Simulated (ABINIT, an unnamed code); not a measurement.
# A GW chain in ABINIT: BaZnBO3F (P-6), part 3 of 3

How does a plane-wave GW calculation on BaZnBO3F (P-6) run from the first input to the gap?

ABINIT 10.8.3; LDA and many-body steps on it, plane waves. Known limits of the many-body steps: not at the basis limit; d shell near the gap, gap tends to lie low; no spin-orbit coupling; coarse k mesh.

So far. Step 4 (Empty states on the mesh, 3×3×2 mesh, 201 bands): On this mesh the gap is 3.590 eV. Step 5 (Screening, 3×3×2 mesh, 183 bands, screening to 176.9 eV): Local fields lower ε∞ by 10 %. On a Γ-centred mesh this coarse the value itself is usually too large, while a short band sum pulls it down.

### 6. Self-energy, 3×3×2 mesh, 183 bands, screening to 176.9 eV

The self-energy is evaluated for the states that the input lists, and the levels follow from it, in one-shot runs by the linearised quasiparticle equation.

This step: G0W0 on LDA, plane waves, norm-conserving pseudopotentials.

File run.abi:

```
acell 3*1.0 Angstrom
rprim 
  5.065789999979 0.000000000005 0.000000000000
  -2.532894999994 4.387102830216 0.000000000000
  0.000000000000 0.000000000000 4.279990000000
ntypat 5
znucl 56 30 5 8 9
natom 7
typat 1 2 3 4 4 4 5
xred 
  0.000000000000 0.000000000000 0.000000000000
  0.333333333333 0.666666666667 0.500000000000
  0.666666666667 0.333333333333 0.500000000000
  0.386200000000 0.313000000000 0.500000000000
  0.926800000000 0.613800000000 0.500000000000
  0.687000000000 0.073200000000 0.500000000000
  0.333333333333 0.666666666667 0.000000000000
pp_dirpath "pseudos"
pseudos "Ba.upf, Zn.upf, B.upf, O.upf, F.upf"
ecut 36
ngkpt 3 3 2
nshiftk 1
shiftk 0 0 0
kptopt 1
chksymbreak 0
istwfk *1
occopt 1
irdwfk 1
optdriver 4
nband 183
gwcalctyp 0
ecutsigx 36
symsigma 1
nkptgw 2
kptgw 
  0.3333333333 0.3333333333 0.0000000000
  0.0000000000 0.0000000000 0.0000000000
bdgw 
  28 31
  28 31
ecuteps 6.5
irdscr 1
ppmodel 1
indata_prefix "in"
outdata_prefix "out"
tmpdata_prefix "tmp"
```

Command:

```
> OMP_NUM_THREADS=1 mpirun -n 4 abinit run.abi > log
```

Numbers of over 12 decimals in the logs are rounded to 6 here.

What it wrote:

```text
.Version 10.8.3 of ABINIT. v10.8.2 released Aug 2026.

 Symmetries : space group P-6 (#174); Bravais hP (primitive hexag.)
[... echo of the input left out ...]
== DATASET  1 ==================================================================
-   mpi_nproc: 4, omp_nthreads: 1 (-1 if OMP is not activated)

--- !DatasetInfo
iteration_state: {dtset: 1, }
dimensions: {natom: 7, nkpt: 6, mband: 183, nsppol: 1, nspinor: 1, nspden: 1, mpw: 6682, }
cutoff_energies: {ecut:  36.0, pawecutdg:  -1.0, }
electrons: {nelect:   5.80000000E+01, charge:   0.00000000E+00, occopt:   1.00000000E+00, tsmear:   1.00000000E-02, }

 SIGMA: Calculation of the GW corrections

 Based on a program developped by R.W. Godby, V. Olevano, G. Onida, and L. Reining.
 Incorporated in ABINIT by V. Olevano, G.-M. Rignanese, and M. Torrent.
.Using double precision arithmetic ; gwpc =  8

[... cell and pseudopotentials left out ...]
--------------------------------------------------------------------------------

 ==== K-mesh for the wavefunctions ====
 Number of points in the irreducible wedge :     6
[... list of points left out ...]
 Together with  6 symmetry operations and time-reversal symmetry
 yields    18 points in the full Brillouin Zone.

 ==== Q-mesh for screening function ====
 Number of points in the irreducible wedge :     6
[... list of points left out ...]
 Together with  6 symmetry operations and time-reversal symmetry
 yields    18 points in the full Brillouin Zone.

 vcoul_init : cutoff-mode = AUXILIARY_FUNCTION
 q-points for optical limit:   1
     1)      0.000010    0.000020    0.000030
 setmesh: FFT mesh size selected  =    45x   45x   45
          total number of points  =        91125

 Number of electrons calculated from density =   58.0000; Expected =   58.0000
 average of density, n =  0.090357
 r_s =    1.3824
 omega_plasma =   28.9960 [eV]

 === KS Band Gaps ===
  >>>> For spin  1
   Minimum direct gap =   4.1880 [eV], located at k-point      :   0.0000  0.0000  0.0000
   Fundamental gap    =   3.5898 [eV], Top of valence bands at :   0.3333  0.3333  0.0000
                                       Bottom of conduction at :   0.0000  0.0000  0.0000
 SIGMA fundamental parameters:
 PLASMON POLE MODEL  1
 number of plane-waves for SigmaX                 6591
 number of plane-waves for SigmaC and W            525
 number of plane-waves for wavefunctions          6591
 number of bands                                   183
 number of independent spin polarizations            1
 number of spinorial components                      1
 number of k-points in IBZ                           6
 number of q-points in IBZ                           6
 number of symmetry operations                       6
 number of k-points in BZ                           18
 number of q-points in BZ                           18
 number of frequencies for dSigma/dE                 9
 frequency step for dSigma/dE [eV]                0.25
 number of omega for Sigma on real axis              0
 max omega for Sigma on real axis  [eV]           0.00
 zcut for avoiding poles [eV]                     0.10

 EPSILON^-1 parameters (SCR file):
 dimension of the eps^-1 matrix on file            525
 dimension of the eps^-1 matrix used               525
 number of plane-waves for wavefunctions          6591
 number of bands                                   183
 number of q-points in IBZ                           6
 number of frequencies                               2
 number of real frequencies                          1
 number of imag frequencies                          1

 matrix elements of self-energy operator (all in [eV])

 Perturbative Calculation

--- !SelfEnergy_ee
iteration_state: {dtset: 1, }
kpoint     : [   0.333,    0.333,    0.000, ]
spin       : 1
KS_gap     :    4.922
QP_gap     :    7.060
Delta_QP_KS:    2.138
data: !SigmaeeData |
     Band     E0 <VxcDFT>   SigX SigC(E0)      Z dSigC/dE  Sig(E)    E-E0       E
       28   2.445 -20.036 -25.537   4.292   0.800  -0.251 -21.003  -0.966   1.478
       29   3.150 -21.208 -26.908   4.536   0.800  -0.250 -22.139  -0.931   2.219
       30   8.072  -9.004  -4.268  -3.352   0.872  -0.147  -7.797   1.207   9.279
       31   9.334 -15.305  -9.763  -3.320   0.842  -0.188 -13.434   1.871  11.205

--- !SelfEnergy_ee
iteration_state: {dtset: 1, }
kpoint     : [   0.000,    0.000,    0.000, ]
spin       : 1
KS_gap     :    4.188
QP_gap     :    6.469
Delta_QP_KS:    2.281
data: !SigmaeeData |
     Band     E0 <VxcDFT>   SigX SigC(E0)      Z dSigC/dE  Sig(E)    E-E0       E
       28   2.552 -21.988 -27.907   4.625   0.803  -0.245 -23.027  -1.039   1.513
       29   2.552 -21.988 -27.907   4.625   0.803  -0.245 -23.027  -1.039   1.513
       30   6.740 -10.839  -6.266  -3.134   0.863  -0.158  -9.596   1.242   7.982
       31   9.153 -12.244  -6.864  -3.515   0.857  -0.167 -10.647   1.597  10.750

== END DATASET(S) ==============================================================
================================================================================

 -outvars: echo values of variables after computation  --------
           etotal      0.0000000000E+00
            nband         183
             nkpt           6
          spgroup         174
 [... the other variables as echoed above ...]

 Calculation completed.
```

The job ended (4 MPI ranks of Arm Neoverse V1, shared host).

Numbers from this step:

| Item | Value |
| --- | --- |
| G0W0 gap on the points computed | 5.763 eV |
| starting gap on the mesh | 3.590 eV |
| k of the valence top | 0.3333, 0.3333, 0 |
| k of the conduction bottom | 0, 0, 0 |
| Z at the valence top | 0.8 |
| Z at the conduction bottom | 0.863 |
| least direct G0W0 gap on the computed points | 6.469 eV |

The gap on the mesh goes from 3.59 eV to 5.76 eV, a correction of +2.17 eV.

Limits: finite bands, cutoff and mesh; d shell near the gap, gap tends to lie low; no spin-orbit coupling; coarse k mesh. v1 is the top filled band, c1 the lowest empty one. The levels before and after the correction (eV, zero at the valence-band top of each column):

```csv
,conduction bottom,valence top
Kohn-Sham,3.59,0.00
G0W0,5.76,0.00
```

```csv
,level,energy (eV)
Kohn-Sham,(0.333 0.333 0) v2,-0.705
Kohn-Sham,(0.333 0.333 0) v1,0.000
Kohn-Sham,(0.333 0.333 0) c1,4.922
Kohn-Sham,(0.333 0.333 0) c2,6.184
Kohn-Sham,Γ v2-v1,-0.598
Kohn-Sham,Γ c1,3.590
Kohn-Sham,Γ c2,6.003
G0W0,(0.333 0.333 0) v2,-0.741
G0W0,(0.333 0.333 0) v1,0.000
G0W0,(0.333 0.333 0) c1,7.060
G0W0,(0.333 0.333 0) c2,8.986
G0W0,Γ v2-v1,-0.706
G0W0,Γ c1,5.763
G0W0,Γ c2,8.531
```

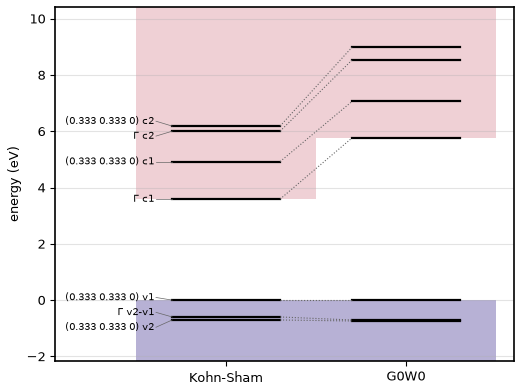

Levels before and after the correction. Shaded: valence and conduction bands.

### 8. Summary of results

| Item | Value |
| --- | --- |
| LDA gap | 3.59 eV, indirect |
| G0W0 gap on the mesh | 5.76 eV |
| GW settings | 3×3×2 mesh, 183 bands, screening to 176.9 eV, Godby-Needs plasmon pole |
| known limits | not at the basis limit; d shell near the gap, gap tends to lie low; no spin-orbit coupling; coarse k mesh |

What this shows: G0W0 moves the gap on the mesh from 3.59 eV to 5.76 eV (+2.17 eV), with Z of 0.80 and 0.86 at the edges. Local fields lower the RPA ε∞ on this mesh from 3.23 to 2.92; a Γ-centred mesh this coarse tends to raise both, most where the direct gap is narrow, while a short band sum lowers them. Only 2 of the mesh's irreducible points were corrected, so a valley elsewhere could overtake. Bands and cutoff are finite, so the gap is not at the basis limit. The miss can reach some tenths of an eV and take either sign; the mesh is an error of its own. In the G0W0 run levels were corrected at 2 k points alone, so a gap called «on the mesh» is the least over those, and an edge elsewhere would be missed. The 3×3×2 mesh is coarse for this cell, which bears on the long-range parts of exchange and screening. A d shell, filled or nearly so, lies near the gap. One-shot GW converges very slowly in bands there, not always from below, and on a semilocal start the gap tends to come out low; starts rich in exact exchange can overshoot instead. The many-body steps are scalar-relativistic: spin-orbit coupling is not in them.

[Paths, hosts, dates, memory and timing lines, banners, echoed tables and standing remarks are left out of the program output.]

[Logs are printed without paths, hosts, clocks, repeated set-up lines and the standing remarks that a program may print on its own settings, such as how far it seeks lower states.]

[Runs of the session that timed out or met a known fault of the program may be left out.]

[Hosts, paths, dates, database ids (printed as entryN), source tags and the programs' standing remarks are cut or masked in the printed files.]

[G0W0 gaps are taken among the corrected bands and points alone; a level outside them can change the order at an edge.]

[Where the unnamed code stands beside ABINIT at settings called matched, ABINIT's density can come from a denser mesh and the files from another edition; pairs whose starting gaps differed by over 0.03 eV were left out, so agreement reads better than it is.]
